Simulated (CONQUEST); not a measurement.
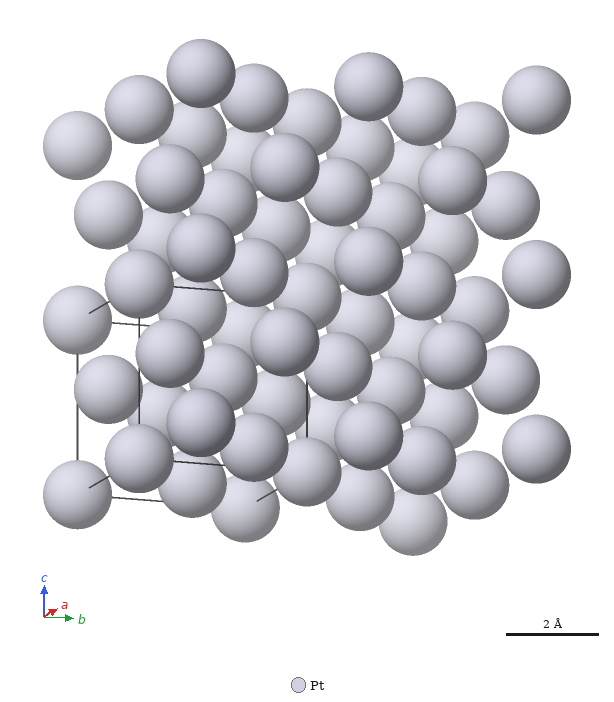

Fig. 1: The structure as given in the input (spheres-only view of the cell 2 times as large as that of the calculation, set on its symmetry axes, repeated 2 × 2 × 2, seen at an oblique angle).

# Run report: Pt, band-structure run

The run: band-structure run of Pt (Fm-3m, 2 atoms in the cell). Method and program: Kohn-Sham DFT of a periodic cell, PBE, PseudoDojo NC LDA, no spin polarisation (CONQUEST 1.3).

The structure derives from an entry of the Crystallography Open Database.

The program's output
```
Simulation cell dimensions:     5.2405 a0 x     5.2405 a0 x     7.4111 a0

      Atomic coordinates (a0)
         Atom         X         Y         Z  Species
            1    0.0000    0.0000    0.0000        1
            2    2.6202    2.6202    3.7056        1
    Using
        This calculation includes non-local pseudopotentials,
         with a maximum core radius of      7.20632768

    Job title: Pt
    Job to be run: static calculation

    Ground state search:
      Support functions represented with PAO basis
      1:1 PAO to SF mapping
      Non-spin-polarised electrons
      Solving for the K matrix using diagonalisation
      Using Fermi-Dirac smearing

    Integration grid size:     24 x   24 x   32

    Integration grid spacing:  0.218 a0 x 0.218 a0 x 0.232 a0

    Number of species:  1
    --------------------------------------------------------
    |   #  mass (au)  Charge (e)  SF Rad (a0)  NSF  Label  |
    --------------------------------------------------------
    |   1    195.080      18.000        7.643   13  Pt     |
    --------------------------------------------------------

    The functional used will be GGA PBE96

           radial cut-off to be used is taken to be max PAO cut-off radius for this species:    7.206328

           greatest ang. mom. for making density from PAOs:  2
    Minimum blocs/proc is      288. Maximum blocs/proc is      288
    set_atom_dens: In set_atomic_density, electrons :      36.000000000000
 matrix_size & matrix_size_padH =           26          26

    Screened ion int: energy:    -202.591065497015 Ha

          Harris-Foulkes Energy            :      -261.670373804186454 Ha
          GroundState Energy (E-(1/2)TS)   :      -261.672333850473365 Ha
          Free Energy (E-TS)               :      -261.674293896760332 Ha
          DFT Total Energy                 :      -261.391250845806553 Ha
          Total number of electrons        :        36.000012183699333
      | Number of electrons      =        36.000012
      |* band energy as 2Tr[K.H] =       -46.890625822060599 Ha
      |  screened ion-ion energy =      -202.591065497015393 Ha
      |  Ha correction           =         1.368086643164448 Ha
      |  XC correction           =       -13.556769128274887 Ha
      | GS Energy as E-(1/2)TS   =      -261.672333850473365 Ha
      | Free Energy as E-TS      =      -261.674293896760332 Ha
      |* Harris-Foulkes energy   =      -261.670373804186454 Ha
      |* DFT total energy        =      -261.391250845806553 Ha
      |  estimated accuracy      =        -0.279122958379901 Ha
    get_E_and_F: Change in energy during last step of electronic optimisation:  0.00000E+00

    BIBLIOGRAPHY: Please consider citing the following references in the conquest.bib file

    CONQUEST:         Bowler2002pt, Miyazaki2004, Nakata2020
    Basis:            Bowler2019
    DM:               Bowler:2006xr
    Pseudopotentials: Hamann2013, Bowler2019
    XC functional:    Perdew1996

    Warnings written to file Conquest_warnings; please check
```

File coords.dat
```
    5.2404588045     0.0000000000     0.0000000000
    0.0000000000     5.2404588045     0.0000000000
    0.0000000000     0.0000000000     7.4111279156
2
  0.0000000000   0.0000000000   0.0000000000 1 T T T
  0.5000000000   0.5000000000   0.5000000000 1 T T T
```

This output came from the following input.

Input
```
IO.Title Pt
IO.Coordinates coords.dat
IO.FractionalAtomicCoords T
IO.Iprint 2
IO.Iprint_init 1
General.NumberOfSpecies 1
General.PseudopotentialType hamann
General.FunctionalType 101
General.DifferentFunctional T
AtomMove.TypeOfRun static
AtomMove.FullStress T
Grid.GridCutoff 80
DM.SolutionMethod diagon
Diag.MPMesh F
Diag.kT 0.00367493
minE.SCTolerance 1e-6
SC.MaxIters 100
minE.SelfConsistent F
General.LoadRho T
Diag.KspaceLines T
Diag.NumKptLines 9
Diag.NumKpts 10
IO.writeDOS T
%block ChemicalSpeciesLabel
1 195.080 Pt
%endblock
%block Diag.KpointLines
0.000000 0.000000 0.000000
0.000000 0.500000 0.000000
0.000000 0.500000 0.000000
0.500000 0.500000 0.000000
0.500000 0.500000 0.000000
0.000000 0.000000 0.000000
0.000000 0.000000 0.000000
0.000000 0.000000 0.500000
0.000000 0.000000 0.500000
0.000000 0.500000 0.500000
0.000000 0.500000 0.500000
0.500000 0.500000 0.500000
0.500000 0.500000 0.500000
0.000000 0.000000 0.500000
0.000000 0.500000 0.000000
0.000000 0.500000 0.500000
0.500000 0.500000 0.000000
0.500000 0.500000 0.500000
%endblock
```

Launch command:
```bash
Conquest (self-consistent run, then this one in the same folder)
```

Results in brief

| quantity | value |
| --- | --- |
| outcome | converged |
| space group (tolerance 0.01 Å) | Fm-3m (225) |
| electrons treated | 36 |
| Fermi energy of the self-consistent step | −4.791 eV |
| gap on the band path | 0.00 eV |
| hardware | 1 thread of AMD EPYC (Zen 3), 24 GiB of memory available, shared host |
| wall time | 3.2 s |
| peak memory | 0.14 GiB |

Remarks

Further notes kept with the run: read_and_write: Functional in input file differs to pseudopotential but proceeding: 101 -1012. Points of doubt noted for this run: potential of other functional; small atomic basis. Spin–orbit coupling is left out, which matters for Pt.
